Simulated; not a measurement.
# Li_Na in Na2WO4 (Fd-3m), charge +1, part 2 of 2

Wanted: the geometry of Li_Na at charge +1 in Na2WO4 (Fd-3m), and the states that it brings. We take a cell of 56 host atoms with 1 Na taken out and 1 Li put in.

Plane-wave PAW DFT, PBEsol; relaxation and single points of a defect supercell at fixed charge in a uniform background.

So far: Set-up; Relaxing the atoms, PBEsol.

### 2. Relaxing the atoms, PBEsol (continued)

Level of this step: plane-wave PAW DFT, PBEsol; relaxation of all atoms of a defect supercell at fixed charge in a uniform background.

Step by step:

```csv
step,energy less that of the first step (eV),largest force component (eV/Å)
1,0.0000,4.0903
2,-1.0826,0.7656
3,-1.1881,0.1725
4,-1.2092,0.0659
5,-1.2110,0.0176
```

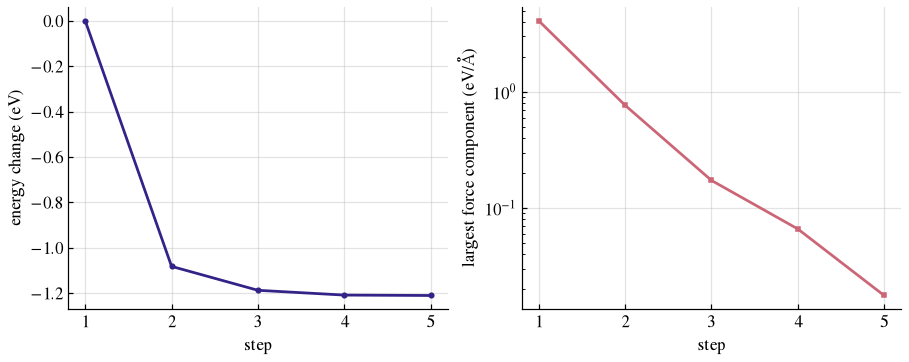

Energy and largest force along the relaxation.

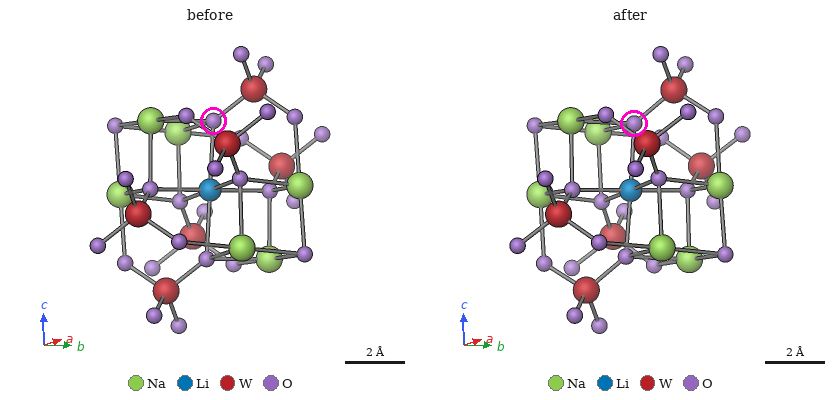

Before and after: the atoms that start within 5 Å of the centre. O55, which moves most, is ringed if it is among them.

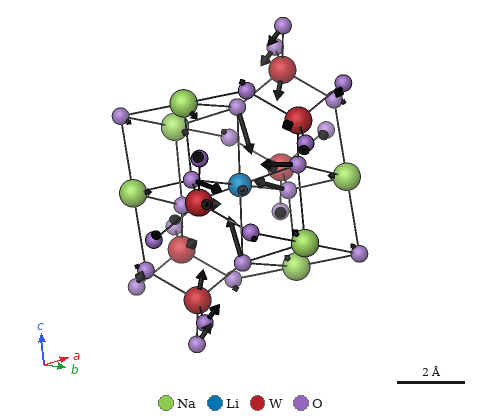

Displacements in the relaxation from the typed sites near the centre, exaggerated, the mean shift taken out; the longest in the cell stands for 0.11 Å.

The atoms that moved most (Å, from the sites as typed, ahead of the random displacement, the mean shift of all atoms taken out):

```csv
atom,dx,dy,dz,length
O55,0.014,0.016,-0.110,0.113
O39,-0.016,-0.012,0.110,0.112
O47,0.101,0.013,-0.016,0.103
O28,-0.014,-0.099,0.014,0.101
O29,-0.094,-0.012,0.019,0.097
O43,0.009,0.090,-0.018,0.092
W19,0.010,0.011,0.054,0.056
W22,-0.010,-0.010,-0.053,0.055
```

The largest force component ends at 0.0176 eV/Å, within the tolerance of 0.02 eV/Å. The energy fell by 1.21 eV, counted from the randomly displaced start.

Neighbours of Li11 at the end:

```
atom  distance (Å)
 O28         2.260
 O47         2.269
 O39         2.276
 O55         2.285
 O29         2.317
 O43         2.332
 Na8         3.178
 Na3         3.191
Na14         3.192
 Na1         3.207
Na15         3.209
 Na7         3.221
```

### 3. Single point on the relaxed structure

The relaxed structure is kept and the sampling changed to a 2×2×2 shifted mesh. This run also reports how far each state near the gap is spread, and the spin density at the nuclei.

The sampling is now a 2×2×2 shifted mesh.

qp1_M1.point/input.yaml

```yaml
crystal:
  checkpoint: "../qp1_M1.relax.run"
  host: checkpoint
total_charge: 1
basis:
  ecutwfc: 420
  xc_grid: 2
hamiltonian:
  xc: pbesol
kpoints:
  mp_grid: { grid: [2, 2, 2], shift: [0.5, 0.5, 0.5] }
magnetization:
  spin_polarized: true
  initial_magnetization: 1
  spin_locking: { lock_magnetization: hard }
scf:
  occupations: { method: fermi_dirac, width: 0.01 }
  max_iter: 100
output:
  forces: true
  eigenvalues: true
  charged_corrections:
    epsilon: 2.87
    static_epsilon: 6.09
    defect_position: [0.875, 0.375, 0.625]
  eigenstates: { localisation: true }
  populations: true
  efg: {}
checkpoint:
  read: "../qp1_M1.relax.run"
  write: "../qp1_M1.point.run"
  compress: false
  write_wavefunctions: false
  write_every: 100000
```

Command:

```
$ dft run input.yaml --threads 4 --pin off --max-ram 7536MiB --backend cpu --events-out ev --progress --plain --runs-dir out
```

Numbers of over 12 decimals in the logs are rounded to 6 here.

Log:

```text
[...]
crystal.checkpoint: the structure is that of <dir>, a `relax` run, at its step 5: its result, under pbesol at a charge of 1 e; 56 atoms read, 0 with a starting moment; crystal.structure_sha256 for this input is
W: output.efg is read without spin–orbit coupling, which moves field gradients at and beside such atoms by some per cent and up to a factor of two; PAW files take it under magnetization.noncollinear and magnetization.spin_orbit
[...]
Crystal: 56 atoms, lattice volume = 755.835 Å³
Basis set: ecut = 420 eV, 14771 PW (Γ), exchange–correlation on 128×128×128 points (8 copies of the dense FFT grid, shifted against one another)
Bands: 277, of which v1, the nominal top of the filled ones, is band 221 counted from 1 (220 counted from 0)
Symmetry: 1 space group operations
[...]
k-points: 4 of 8 (time reversal used)
[...]
Stability of the state it starts from, as read at its close in the collinear treatment: not read negative (Ritz values of 1 − χ₀K, real part plus size of imaginary part, from 0.79 to 0.95, by its mixing steps under no symmetry); [...]
Starting moments: Σ|m| = 1 μB on 56 of 56 sites; this step starts from the density that it was given
[...]
iter 1 solved again at ethr=9.77e-6 eV; its pass at ethr=3.10e-3 eV (dr2=4.31e-2 eV) is discarded
SCF iter   1: F=—  HF=-122384.652302 eV  |F-HF|=—  |Δ(HF+E_count)|=         —  Δρ=3.05e-3 (↑2.79e-5 ↓3.05e-3)  dr2=4.25e-2  dr2_m=1.61e-2  M=1.000 μB ∫|m|=1.208 μB  β_m=0.30  ethr=9.77e-6  ⟨swp⟩=5.2  Hψ=11523  notcnv=0
[...]
spin=Collinear: Kerker preconditioning applied to the charge; magnetization (m = ρ↑ − ρ↓) channel mixes plain (no charge-response kernel on spin).
SCF iter   2: F=—  HF=-122384.650121 eV  |F-HF|=—  |Δ(HF+E_count)|=   2.18e-3  Δρ=1.62e-3 (↑4.32e-4 ↓1.62e-3)  dr2=6.94e-3  dr2_m=5.56e-3  M=1.000 μB ∫|m|=1.205 μB  β_m=0.42  ethr=9.63e-6  ⟨swp⟩=2.5  Hψ=2732  notcnv=0
[...]
SCF iter  17: F=-122384.652283 eV  HF=-122384.652283 eV  |F-HF|=8.73e-10  |Δ(HF+E_count)|=  2.76e-10  Δρ=3.47e-7 (↑1.88e-7 ↓3.47e-7)  dr2=1.87e-9  dr2_m=2.80e-10  M=1.000 μB ∫|m|=1.202 μB  ethr=2.19e-12  ⟨swp⟩=2.0  Hψ=3950  notcnv=0
SCF 1 converged in 17 iterations: F = -122384.652283 eV  dr2 = 1.87e-9
[...]
SCF converged after 17 iterations
[...]
Magnetization: 1.0000 μB (221.0000 up, 220.0000 down)
Absolute magnetization: 1.2024 μB (∫|ρ↑−ρ↓|, with the PAW one-centre terms)
[...]
Per-site moments (μB) at R_I (Å): [(0.000196145, 0.983796), (0.000154731, 0.980169), (0.000180449, 0.982586), [... 53 left out ...]
Free energy (F): -122384.652283 eV
[...]
Internal energy: -122384.636716 eV  (E = F + TS)
E sigma→0 (E₀):  -122384.644499 eV
Entropy (-TS):   -0.015567 eV (-0.278 meV/atom)
Fermi energy:    4.210715 (↑ 6.812199, ↓ 4.210710) eV
[...]
--- Forces (eV/Å), atoms counted from 1 ---
  atom   1  Na    -0.00235649    -0.00078714    -0.00491249
  atom   2  Na    -0.00228561     0.00465646    -0.00461007
  [... 4 atoms left out ...]
  atom   7  Na    -0.00227160    -0.00160242     0.00553399
  [... 3 atoms left out ...]
  atom  11  Li    -0.01290032    -0.00684149     0.00912191
  [... 2 atoms left out ...]
  atom  14  Na     0.00166036     0.00091406    -0.00250142
  [... 13 atoms left out ...]
  atom  28  O     -0.01295646    -0.00197730     0.02136565
  atom  29  O      0.00316868    -0.01235535     0.02001782
  [... 9 atoms left out ...]
  atom  39  O      0.04388536     0.03898314     0.04599961
  [... 3 atoms left out ...]
  atom  43  O      0.02541570    -0.00417205    -0.02911547
  [... 3 atoms left out ...]
  atom  47  O     -0.01386870     0.02668600    -0.03019840
  [... 7 atoms left out ...]
  atom  55  O     -0.02961148    -0.03041967    -0.03299495
  [... 1 atom left out ...]
  max |Σ_I F_I| component: 1.24e-4 eV/Å
--- PAW observables at the nuclei: V_zz in 10²¹ V/m², potentials from the cell's mean, atoms counted from 1 ---
  atom   1  Na V_zz =    +0.802943   η = 0.3154   by run symmetry: allowed
            electrostatic potential = -979.691875 V   contact ρ = 5875.941486 e/Å³   contact ρ_s (e/Å³): all electrons -0.007844, valence -0.007335
  [... 10 lines on atoms farther from the defect left out ...]
  atom   7  Na V_zz =    +0.799881   η = 0.3257   by run symmetry: allowed
[...]
atom  11  Li V_zz =    +0.127021   η = 0.0660   by run symmetry: allowed
[...]
atom  14  Na V_zz =    +0.827903   η = 0.3070   by run symmetry: allowed
[...]
atom  28  O  V_zz =    +1.515614   η = 0.4122   by run symmetry: allowed
[...]
atom  29  O  V_zz =    +1.408911   η = 0.3870   by run symmetry: allowed
[...]
atom  39  O  V_zz =    +1.459304   η = 0.4389   by run symmetry: allowed
[...]
atom  43  O  V_zz =    +1.374082   η = 0.3927   by run symmetry: allowed
[...]
atom  47  O  V_zz =    +1.481908   η = 0.4184   by run symmetry: allowed
[...]
atom  55  O  V_zz =    +1.443904   η = 0.4466   by run symmetry: allowed
[...]
--- Charged-cell corrections in eV (Makov–Payne, q = +1.000 e, ε = 2.870 of the electrons, 6.090 with the ions) ---
[...]
E_corr1          = +0.781392  (monopole, q²α_M/2εL)
  F Makov-Payne    = n/a  (the rows are of the electrons' constant alone; dft place-levels tells what screens the charge)
[...]
--- Band table (eV; the first three rows and the last of 8) ---
[...]
[... further k-points left out ...]
--- Löwdin populations: 56 sites ---
  site symbol       q [e]    m [muB]
     0     Na      8.2585    -0.0008
     1     Na      8.2601    -0.0007
  [... 4 atoms left out ...]
     6     Na      8.2585    -0.0008
  [... 3 atoms left out ...]
    10     Li      2.2707    -0.0010
  [... 2 atoms left out ...]
    13     Na      8.2592    -0.0008
  [... 13 atoms left out ...]
    27      O      6.7172     0.0445
    28      O      6.7102     0.0510
  [... 9 atoms left out ...]
    38      O      6.7149     0.0420
  [... 3 atoms left out ...]
    42      O      6.7088     0.0517
  [... 3 atoms left out ...]
    46      O      6.7160     0.0463
  [... 7 atoms left out ...]
    54      O      6.7144     0.0419
  [... 1 atom left out ...]
  spilling = 0.004589 (of n_electrons = 441.000000)
```

The job ended after 3.1 min (4 threads of Arm Neoverse V1, shared host; peak memory 4.3 GiB).

The column dr2 measures how far the density is from self-consistency, as an energy; F and HF (Harris–Foulkes) agree once it is small.

Under PBEsol at a 2×2×2 shifted mesh the largest force component on this structure is 0.14 eV/Å, so it isn't at rest in these settings.

From eigenstates.tsv, first k-point; energies on the run's zero. The participation number counts the atoms that a state is spread over, of 56; bands count from 0.

```
spin  band  energy (eV)  occupation  participation  largest share on  share
down   215        4.127        1.00           27.8               O50   0.06
down   216        4.139        1.00           28.4               O41   0.05
down   217        4.159        0.99           25.5               O55   0.06
down   218        4.192        0.86           29.0               O47   0.06
down   219        4.194        0.85           28.8               O43   0.06
down   220        4.217        0.34           27.5               O43   0.05
down   221        9.487        0.00           20.3               W20   0.11
down   222        9.493        0.00           15.7               W19   0.15
down   223        9.500        0.00           18.9               W20   0.11
down   224        9.518        0.00           20.2               W18   0.10
down   225        9.525        0.00           20.9               W18   0.11
  up   215        4.072        1.00           26.5               O50   0.06
  up   216        4.083        1.00           29.4               O41   0.05
  up   217        4.097        1.00           24.5               O55   0.07
  up   218        4.125        1.00           28.3               O37   0.06
  up   219        4.143        1.00           30.0               O55   0.05
  up   220        4.150        1.00           26.1               O34   0.04
  up   221        9.475        0.00           20.2               W20   0.11
  up   222        9.481        0.00           15.5               W19   0.15
  up   223        9.488        0.00           18.8               W24   0.11
  up   224        9.507        0.00           20.3               W18   0.10
  up   225        9.514        0.00           21.0               W18   0.10
```

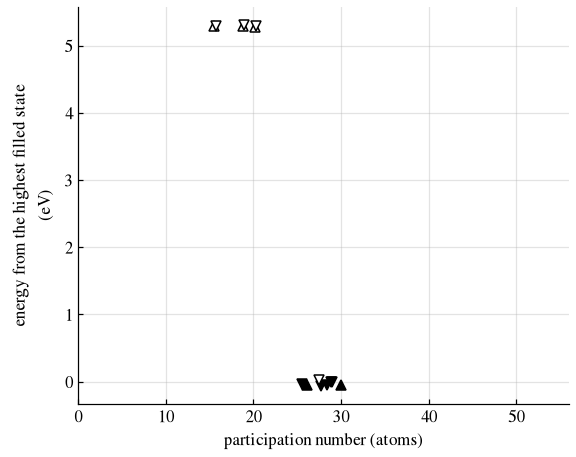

States next to the filling edge at the first k-point: energy against spread. Filled marks are occupied, open marks empty; triangles up and down are the spins.

Löwdin populations of the atoms near the centre, and their excess over far atoms of the same element, which can also hold differences between inequivalent host sites (the log counts sites from 0):

```csv
atom,distance from the centre (Å),electrons,excess
Li11,0.04,2.271,-
O39,2.28,6.715,0.003
O55,2.29,6.714,0.002
O29,2.29,6.710,-0.002
O28,2.29,6.717,0.005
O47,2.30,6.716,0.004
O43,2.30,6.709,-0.003
Na1,3.19,8.258,-0.001
```

The largest moments in the atoms' spheres: O43 0.04, O29 0.04, O47 0.04, O28 0.03, O46 0.03, O27 0.03 μB.

Isotropic hyperfine couplings from the contact spin densities (Fermi contact term with core polarisation, no dipolar part), the largest:

```
atom  isotope  distance from the centre (Å)  contact spin density (e/Å³)  A (MHz)
 W21     183W                          3.73                       -0.250     -7.0
 W17     183W                          3.73                       -0.247     -6.9
 W19     183W                          3.72                       -0.244     -6.8
 W22     183W                          3.73                       -0.243     -6.8
 W24     183W                          3.74                       -0.237     -6.6
 W20     183W                          3.74                       -0.234     -6.5
 W18     183W                          5.89                       -0.197     -5.5
 W23     183W                          5.91                       -0.197     -5.5
 Na7     23Na                          3.20                     -0.00786     -1.4
 Na1     23Na                          3.19                     -0.00784     -1.4
```

### 4. A run that was set up wrongly

The same state is set up once more, with less care.

qp1_M1.try0/input.yaml

```yaml
crystal:
  lattice:
    - [9.1091061, 0.0, 0.0]
    - [0.0, 9.1091061, 0.0]
    - [0.0, 0.0, 9.1091061]
  atoms:
    - { symbol: Na, position: [0.1227797, 0.37458143, 0.37770287] }
    - { symbol: Na, position: [0.12530463, 0.87481696, 0.87679735] }
[... 4 atom lines left out ...]
    - { symbol: Na, position: [0.8749131, 0.1268688, 0.87346483] }
    - { symbol: Na, position: [0.874149, 0.6234844, 0.37672512] }
[... 2 atom lines left out ...]
    - { symbol: Li, position: [0.87222942, 0.37844502, 0.62505125] }
[... 2 atom lines left out ...]
    - { symbol: Na, position: [0.122702, 0.623534, 0.62597667] }
    - { symbol: Na, position: [0.62583442, 0.1266206, 0.62563312] }
[... 12 atom lines left out ...]
    - { symbol: O, position: [0.86106968, 0.62591259, 0.63891155] }
    - { symbol: O, position: [0.12566151, 0.36196878, 0.63944604] }
[... 9 atom lines left out ...]
    - { symbol: O, position: [0.86079239, 0.36200471, 0.37598767] }
[... 3 atom lines left out ...]
    - { symbol: O, position: [0.88699074, 0.1232117, 0.61189917] }
[... 3 atom lines left out ...]
    - { symbol: O, position: [0.62362473, 0.38819423, 0.61212309] }
[... 7 atom lines left out ...]
    - { symbol: O, position: [0.88759195, 0.38852872, 0.87523096] }
    - { symbol: O, position: [0.88475687, 0.88959733, 0.38937892] }
  host:
    repeats: [1, 1, 1]
    atoms:
      - { symbol: Na, position: [0.125, 0.375, 0.375] }
      - { symbol: Na, position: [0.125, 0.875, 0.875] }
      # ... 54 more atoms of the perfect host
total_charge: 1
basis:
  ecutwfc: 420
  xc_grid: 2
hamiltonian:
  xc: pbesol
  hubbard: { sites: [{ species: W, l: d, u_eff: -5.0 }] }
kpoints:
  mp_grid: { grid: [1, 1, 1], shift: [0.25, 0.25, 0.25] }
magnetization:
  spin_polarized: true
  initial_magnetization: 1
  spin_locking: { lock_magnetization: hard }
scf:
  occupations: { method: fixed }
  max_iter: 60
output:
  forces: true
  eigenvalues: true
  charged_corrections:
    epsilon: 2.87
    static_epsilon: 6.09
    defect_position: [0.875, 0.375, 0.625]
```

Log:

```text
[...]
Na: projections on atomic orbitals take those of the free atom [He] 2s2 2p6 3s1, of charge +0.00 (hamiltonian.pseudopotentials.projection_atoms); the dataset's partial waves leave at most 1.8e-8 of an orbital's norm unspanned inside its sphere
Li: projections on atomic orbitals take those of the free atom 1s2 2s1, of charge +0.00 (hamiltonian.pseudopotentials.projection_atoms); the dataset's partial waves leave at most 8.9e-11 of an orbital's norm unspanned inside its sphere
W: projections on atomic orbitals take those of the free atom [Kr 4d10 4f14] 5s2 5p6 5d4 6s2, of charge +0.00 (hamiltonian.pseudopotentials.projection_atoms); the dataset's partial waves leave at most 6.5e-5 of an orbital's norm unspanned inside its sphere
O: projections on atomic orbitals take those of the free atom [He] 2s2 2p4, of charge +0.00 (hamiltonian.pseudopotentials.projection_atoms); the dataset's partial waves leave at most 1.9e-8 of an orbital's norm unspanned inside its sphere
[...]
Crystal: 56 atoms, lattice volume = 755.835 Å³
Basis set: ecut = 420 eV, 14771 PW (Γ), exchange–correlation on 128×128×128 points (8 copies of the dense FFT grid, shifted against one another)
Bands: 277, of which v1, the nominal top of the filled ones, is band 221 counted from 1 (220 counted from 0)
Symmetry: 1 space group operations
[...]
k-points: 1
[...]
Starting moments: Σ|m| = 1 μB on 56 of 56 sites
[...]
SCF iter   1: F=—  HF=-122479.864181 eV  |F-HF|=—  |Δ(HF+E_count)|=         —  Δρ=5.55e-2 (↑5.42e-2 ↓5.55e-2)  dr2=1.55e2  dr2_m=1.39e-1  M=1.000 μB ∫|m|=1.083 μB  β_m=0.30  ethr=3.10e-3  ⟨swp⟩=5.0  Hψ=1542  notcnv=0  defer=106
[...]
SCF iter  28: F=-122432.354839 eV  HF=-122432.354839 eV  |F-HF|=0.00e0  |Δ(HF+E_count)|=  1.75e-10  Δρ=2.28e-7 (↑1.25e-7 ↓2.28e-7)  dr2=4.50e-10  dr2_m=1.03e-10  M=1.000 μB ∫|m|=1.191 μB  ethr=1.58e-12  ⟨swp⟩=1.0  Hψ=1029  notcnv=0
SCF 1 converged in 28 iterations: F = -122432.354839 eV  dr2 = 4.50e-10
[...]
SCF converged after 28 iterations
[...]
Magnetization: 1.0000 μB (221.0000 up, 220.0000 down)
Absolute magnetization: 1.1921 μB (∫|ρ↑−ρ↓|, with the PAW one-centre terms)
[...]
Per-site moments (μB) at R_I (Å): [(0.000358936, 0.983796), (0.000283275, 0.980169), (0.000341169, 0.982586), [... 53 left out ...]
Free energy (F): -122432.354839 eV
[...]
Internal energy: -122432.354839 eV  (E = F + TS)
E sigma→0 (E₀):  -122432.354839 eV
Fermi energy:    4.139497 (↑ 4.109675, ↓ 4.139497) eV
[...]
--- Forces (eV/Å), atoms counted from 1 ---
  atom   1  Na    -0.00438854    -0.00083804    -0.00268202
  atom   2  Na    -0.00148725     0.00069012    -0.00291541
  [... 4 atoms left out ...]
  atom   7  Na    -0.00237333     0.00085138     0.00337211
  [... 3 atoms left out ...]
  atom  11  Li    -0.01295771    -0.00685411     0.00923104
  [... 2 atoms left out ...]
  atom  14  Na     0.00089223    -0.00146792     0.00016054
  [... 13 atoms left out ...]
  atom  28  O     -0.03572893     0.03837064     0.04019437
  atom  29  O      0.04103346    -0.03635673     0.03680656
  [... 9 atoms left out ...]
  atom  39  O     -0.03135752    -0.03694409    -0.03606778
  [... 3 atoms left out ...]
  atom  43  O      0.05042663    -0.04489869    -0.04753957
  [... 3 atoms left out ...]
  atom  47  O     -0.04874100     0.04678557    -0.04376241
  [... 7 atoms left out ...]
  atom  55  O      0.04580825     0.04374140     0.04881416
  [... 1 atom left out ...]
  max |Σ_I F_I| component: 1.19e-4 eV/Å
[...]
E_corr1          = +0.781392  (monopole, q²α_M/2εL)
[...]
--- Band table (eV) ---
[...]
Occupation matrices written to <dir>
```

Wall time 66 s (4 threads); peak memory 2.4 GiB; 4.3 min of CPU time.

The run finished. A setting was moved off its sound value on purpose, so it serves as a test and not as the result.

The fault put into the input: an enormous or negative U.

What was changed: hamiltonian.hubbard = {"sites": [{"species": "W", "l": "d", "u_eff": -5.0}]}.

From the caveats of place-levels on the PBEsol run of this state at a 2×2×2 shifted mesh, each cut to its opening words:

- charge +1 (1 μB): it parts from the run at its places by a charge that spreads by about 3.6 Å along one vector (1.6 Å or more is wide), by its potential at epsilon 2.87, taken [...]
- charge +1 (1 μB): a band-filling correction moves a carrier to the host's band edge, which changes its energy by -0.231 eV
- charge +1 (1 μB): its alignment with the host at atomic sites is doubtful: the mean over the far sites moves by +0.0796 eV from their farther parts to their nearer, more than [...]

### 5. Outcome

```yaml
charge: +1
total_moment: 1.00 μB, locked in the input
energy_gained_in_the_first_finished_relaxation_of_this_state_as_set_up: 1.21 eV, from the randomly displaced start
largest_displacement_from_the_ideal_sites: 0.11 Å
neighbours_of_li11: O 2.26, O 2.27, O 2.28, O 2.29, O 2.32, O 2.33 Å
move_of_li11_off_its_site: 0.04 Å
states_at_the_filling_edge: filled in part
largest_moment_in_an_atom_s_sphere: 0.04 μB on O43; 1 other comes within a tenth of that
```

**Reading.** At charge +1 the cell relaxes by 1.21 eV from its start (a figure that depends in part on that start) in its first finished relaxation; after the last one (PBEsol) atoms stand up to 0.11 Å from the ideal sites. place-levels (PBEsol) holds charge +1 at 1 μB, and puts (+1/0) at 0.00 eV (with band filling) above the valence top, with a gap of 4.98 eV. The energy fell by 1.211 eV from the randomly displaced start; against the sites as typed, O55 ends farthest off, by 0.11 Å, once the mean shift is taken out. Against a neutral run at the same places, place-levels reads the difference in charge as wide (3.60 Å where it is widest against the cell, wide from 1.58 Å); the carrier so read can be that of either run. Under PBEsol at a 2×2×2 shifted mesh, some levels at the filling edge are filled in part, under a smearing of 0.01 eV. Under PBEsol at a 2×2×2 shifted mesh, the place-levels run that reads this state adds a band-filling term of -0.23 eV, which it does where it finds carriers beyond a band edge of the host. Under PBEsol the spin or a carrier reads as spread out; as far as it is, those hyperfine couplings shrink as the cell grows and aren't those of a centre alone. Keep in mind: PBEsol makes the gap too small and tends to spread out bound carriers; spin–orbit coupling, which can matter with heavy atoms, is left out; force components of up to 0.14 eV/Å remain in a run at the final settings.

[Logs are printed without paths, hosts, clocks, repeated set-up lines and the standing remarks that a program may print on its own settings, such as how far it seeks lower states.]

[Hosts, paths, dates, database ids (printed as entryN), source tags and the programs' standing remarks are cut or masked in the printed files.]

[A defect's name tells the site on which it was built; relaxed atoms can leave that site.]

[For some hosts the program warned that the k-mesh of the response run may be too coarse for force constants and the static dielectric constant; such warnings are not shown here.]
